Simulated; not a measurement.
# CuI: 7 runs along one coordinate

System: CuI (2 atoms in the cell).
Method: Kohn-Sham DFT of a periodic cell, PBE with D3(BJ), DFT+U, all-electron LAPW, scalar-relativistic, no spin polarisation.

The 7 runs differ only in the geometry, by an even scaling of the cell at fixed fractional positions. The structure derives from an entry of the Crystallography Open Database.

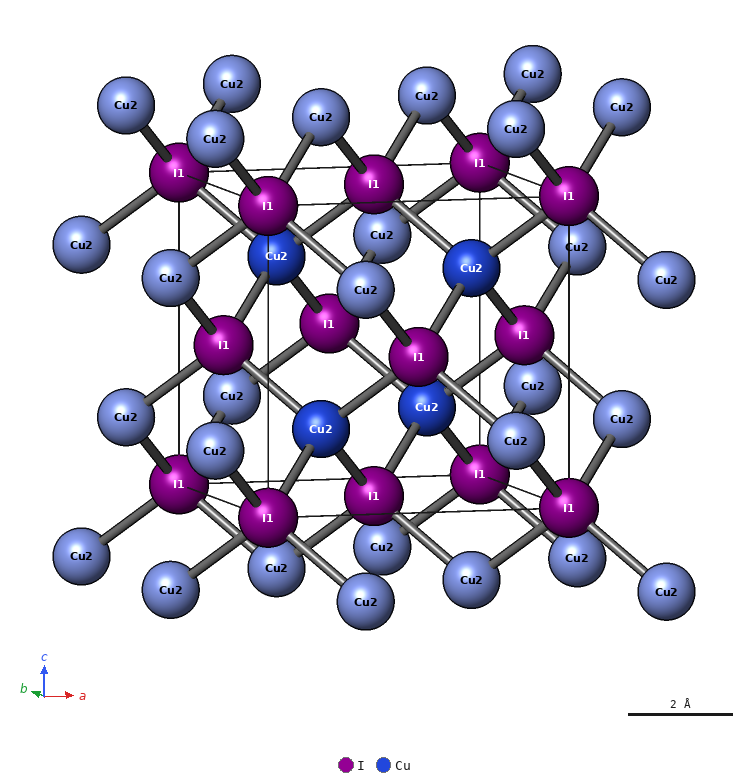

Figure 1. The structure of run 4 (ball-and-stick view of the cell 4 times as large as that of the calculation, set on its symmetry axes, seen slightly off an axis; neighbours outside the cell are drawn fainter; atoms are numbered from 1 in the order of the input).

## Input of run 4
```yaml
crystal:
  lattice:
    - [0.0, 3.0315, 3.0315]
    - [3.0315, 0.0, 3.0315]
    - [3.0315, 3.0315, 0.0]
  atoms:
    - { symbol: I, position: [0.0, 0.0, 0.0] }
    - { symbol: Cu, position: [0.75, 0.75, 0.75] }
kpoints:
  mp_grid: { grid: [8, 8, 8] }
scf:
  occupations: { method: fixed }
hamiltonian:
  xc: pbe
  dispersion: d3bj
  pseudopotentials: { kind: all_electron, lapw: { basis_error: 0.001 } }
  hubbard:
    sites: [{ species: Cu, l: d, u_eff: 3.5 }]
    double_counting: fll
    projectors: ortho-atomic
output:
  forces: true
  stress: true
  eigenvalues: true
  hubbard: {}
```

Command:
```bash
dft run input.yaml --threads 1 --pin off --max-ram 2560MiB --backend cpu --events-out ev --progress --plain --runs-dir out
```

Run 3 differs from it as follows:
```diff
-    - [0.0, 3.0315, 3.0315]
-    - [3.0315, 0.0, 3.0315]
-    - [3.0315, 3.0315, 0.0]
+    - [0.0, 3.0111537494, 3.0111537494]
+    - [3.0111537494, 0.0, 3.0111537494]
+    - [3.0111537494, 3.0111537494, 0.0]
```

## Results, with one run withheld

```tsv
run	volume per atom (Å³)	free energy per atom, from the lowest run given (meV)	pressure (GPa)
1	26.188	3.23	1.47
2	26.745	0.00	0.44
3	27.302	?	?
4	27.859	3.26	−1.27
5	28.417	8.99	−1.98
6	28.974	17.01	−2.59
7	29.531	27.04	−3.14
```

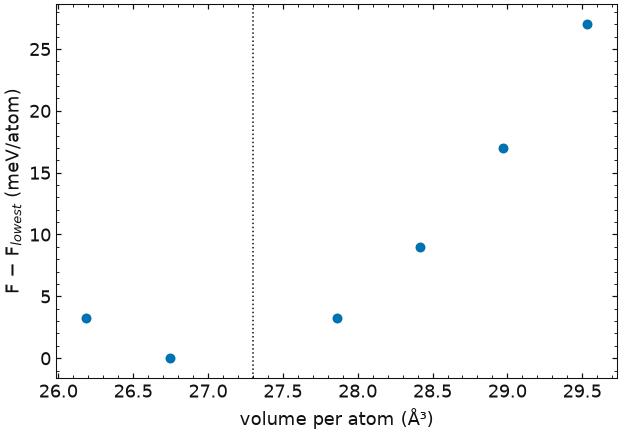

Figure 2. Free energy per atom of the runs given; the dotted line marks run 3.

Estimate the energy of run 3 from the others.

A cubic polynomial in V^(−2/3) (the Birch–Murnaghan form), fitted to the 6 runs given, misses them by under 0.01 meV per atom. With x = V^(−2/3) − 0.10868 Å⁻², it reads F = 3.6871 − 3260.7 x + 6.5318e+05 x² + 3.7382e+06 x³ (meV per atom). At run 3 it gives 0.15 meV per atom, and the run itself gives 0.15. The slope of the fit gives a pressure −dF/dV of −0.49 GPa there, and the run prints −0.47 GPa. The fit has its minimum at 26.995 Å³ per atom, where V d²F/dV² gives 44.3 GPa: the bulk modulus at this level, since symmetry fixes the shape and the positions.

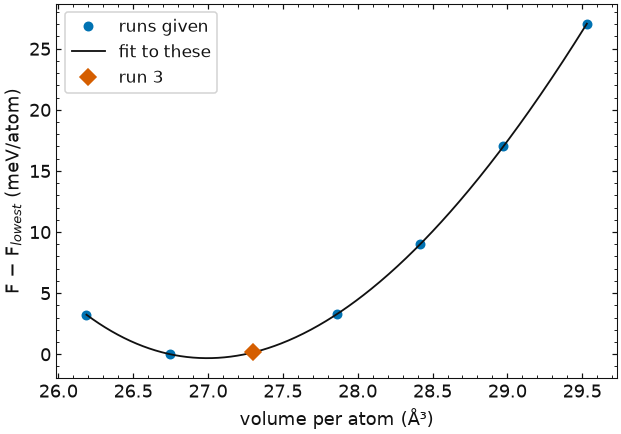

Figure 3. The fit and the withheld run.

## Output, shortened to warnings, some set-up lines, iterations and results (run 3)
```
Basis set: ecut = 287.4114743702338 eV, 609 PW (Γ), exchange–correlation at level 2
Symmetry: 24 space group operations
k-points: 29 of 512 (time reversal used)
Initial density: superposition of atomic densities (chi_scale 0.1, normalization cell, long waves kept (reshape's long-wave potential 0.00 eV rms))
[...]
SCF iter   1: F=—  HF=-238677.149617 eV  |F-HF|=—  |Δ(HF+E_count)|=         —  Δρ=1.41e-2  dr2=8.90e-2  ethr=2.01e-4  ⟨swp⟩=3.0  Hψ=5416  notcnv=0
SCF iter   2: F=—  HF=-238677.260502 eV  |F-HF|=—  |Δ(HF+E_count)|=   1.11e-1  Δρ=9.58e-3  dr2=9.41e-2  ethr=2.01e-4  ⟨swp⟩=3.0  Hψ=2753  notcnv=0  defer=1
SCF iter   3: F=—  HF=-238677.028810 eV  |F-HF|=—  |Δ(HF+E_count)|=   2.32e-1  Δρ=5.39e-3  dr2=1.65e-2  ethr=2.01e-4  ⟨swp⟩=3.0  Hψ=2507  notcnv=0
SCF iter   4: F=—  HF=-238677.026087 eV  |F-HF|=—  |Δ(HF+E_count)|=         —  Δρ=8.25e-4  dr2=4.57e-4  ethr=1.03e-6  ⟨swp⟩=2.1  Hψ=4232  notcnv=0
SCF iter   5: F=—  HF=-238677.025462 eV  |F-HF|=—  |Δ(HF+E_count)|=   6.26e-4  Δρ=2.03e-4  dr2=2.01e-5  ethr=1.03e-6  ⟨swp⟩=3.0  Hψ=2543  notcnv=0
SCF iter   6: F=—  HF=-238677.025453 eV  |F-HF|=—  |Δ(HF+E_count)|=   8.57e-6  Δρ=3.05e-5  dr2=1.14e-6  ethr=4.56e-8  ⟨swp⟩=3.7  Hψ=2773  notcnv=0
SCF iter   7: F=—  HF=-238677.025451 eV  |F-HF|=—  |Δ(HF+E_count)|=   1.55e-6  Δρ=1.70e-5  dr2=3.17e-7  ethr=2.60e-9  ⟨swp⟩=3.0  Hψ=2514  notcnv=0
SCF iter   8: F=-238677.025451 eV  HF=-238677.025451 eV  |F-HF|=3.08e-8  |Δ(HF+E_count)|=   3.58e-7  Δρ=2.64e-6  dr2=7.34e-9  ethr=7.20e-10  ⟨swp⟩=3.0  Hψ=2622  notcnv=0
SCF 1 converged in 8 iterations: F = -238677.025451 eV  dr2 = 7.34e-9
SCF converged after 8 iterations
Free energy (F): -238677.025451 eV
Harris-Foulkes:  -238677.025451 eV  (|F-HF|=3.08e-8)
Internal energy: -238677.025451 eV  (E = F + TS)
E sigma→0 (E₀):  -238677.025451 eV
Fermi energy:    9.007556 eV
--- Per-component energies (eV) ---
  E_band       = -1843.097266
  E_kinetic    = 250754.013606
  E_xc         = -6782.596022
  E_hubbard    = 0.111338  (on-site DFT+U / exact-exchange correction)
  E_vhub       = -17.165001  (the Hubbard potential's part of the band-sum identity)
  E_electrostatic = -482647.854095  (all electrons and nuclei)
  E_disp       = -0.700279  (pairwise vdW)
  E_smearing   = -0.000000  (= −TS)
  E_closure    = 0.000000  (closes the sum)
  E_atoms      = -238670.910979  (free atoms, spherical and without spin; not in F)
  Σ components = -238677.025451   (vs F -238677.025451, Δ=0.00e0)
  Basis errors (estimates in eV, not in F): energy 4.4e-4 per atom: plane waves 4.0e-4 (2.3e-4 summed), levels above the bands 0.0e0, relativity 6.7e-8, radial functions 4.3e-5, core shells 1.2e-8; eigenvalues (radial functions only) 1.1e-6; not estimated: angular momenta, meshes, grids; target …
--- Forces (eV/Å), atoms counted from 1 ---
  atom   1  I      0.00000000    -0.00000000     0.00000000
  atom   2  Cu    -0.00000000     0.00000000    -0.00000000
  max |Σ_I F_I| component: 4.63e-17 eV/Å
--- Stress (GPa, compression-positive) ---
       -0.473070      -0.000000      -0.000000
       -0.000000      -0.473070       0.000000
       -0.000000       0.000000      -0.473070
  P = ⅓ Tr σ = -0.4731 GPa (-4.731 kbar)
Occupation matrices written to [file]
--- Occupation matrices: 1 shell (run DFT+U table (ortho-atomic); ε = 1.88e-3) ---
  Cu1 d_3D: site group Td (-43m)
  Cu1 d_3D -      Tr n = 4.9680  λ = 0.993 0.993 0.993 0.995 0.995  [5× z2 0.20 (T2 0.60) T2(0.60)]
  Tr n, λ and their labels are of the run-group-symmetrised matrices; stabiliser: 48 of 48 elements of G0×{1,Θ} (closed), max defect 3.3e-15 at τ = 4.0e-4
```

Cost: 7 timed runs behind this (PBE+D3(BJ)+U single point; inputs of 2 atoms) needed 9.2 to 10 s of wall time each (median 9.4 s), on one thread of AMD EPYC 9R45 (Zen 5). The hosts were shared with other jobs. The program was a development build.
